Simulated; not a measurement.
# Electron bands of PdTe₂

A single layer of PdTe₂ with a hexagonal cell, 2.8 Å from its lowest to its highest nuclei, with a = 4.028 Å in the plane. The plot shows bands calculated with the PBE functional (a plane-wave cutoff of 420 eV and 8 × 8 × 1 k-points). Zero is the top of the valence band.

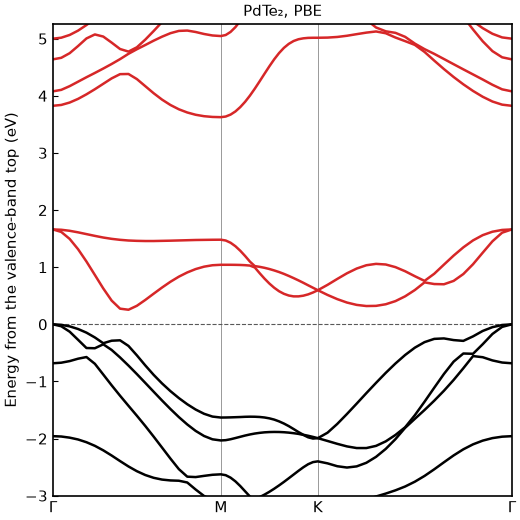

Along this path the valence-band top lies at Γ and the conduction-band bottom between Γ and M (about 45 % of the way from Γ). That makes an indirect gap of 0.26 eV. Vertical transitions start at 0.55 eV, between Γ and M (about 40 % of the way from Γ). Spin–orbit coupling is left out.

Run time: 5.5 s on 4 threads of AMD EPYC 7R43 (Zen 3), shared host (SCF and bands, PBE, Te2Pd, 3 atoms, k-mesh 8×8×1, cutoff 420 eV).
